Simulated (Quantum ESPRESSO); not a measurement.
# Bands of GaP along high-symmetry lines

GaP in the trigonal space group R3̄m, with a = 3.826 Å and c = 19.030 Å. The bands below were taken from a PBEsol calculation by Quantum ESPRESSO (a plane-wave cutoff of 612 eV and 6 × 6 × 6 k-points). Dots are the computed points. Zero is the top of the valence band.

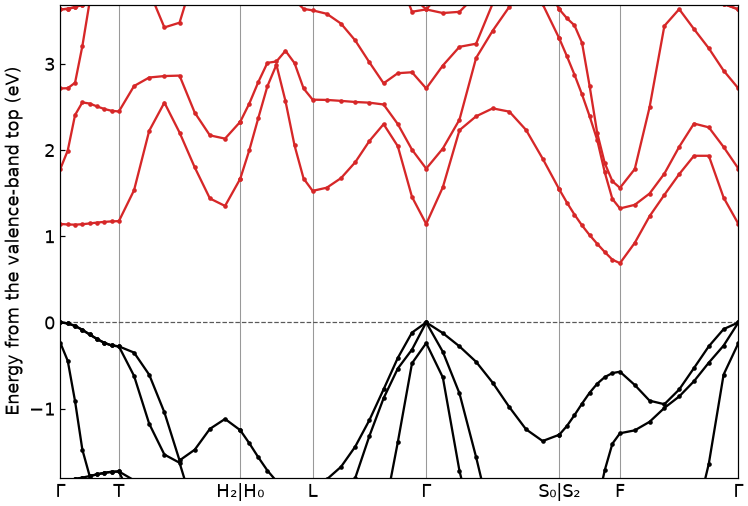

**Where on the path does the valence band peak?** At Γ.

**Where does the lowest empty state lie?** At F.

**Is the gap on this path direct, and how large is it?** Indirect, 0.69 eV; the smallest vertical gap is 1.14 eV.

Gaps from PBEsol tend to fall short of measured ones, often by a third or more. GaP normally takes another structure (F4̄3m).

Cost of the run (Quantum ESPRESSO's pw.x, bands at fixed density, PBEsol, GaP, 4 atoms, cutoff 45 Ry): 45 s of wall time on 4 MPI ranks of Arm Neoverse V2, shared host. The earlier runs whose files it reads are not counted.

[This study's Quantum ESPRESSO runs used version 7.5.]
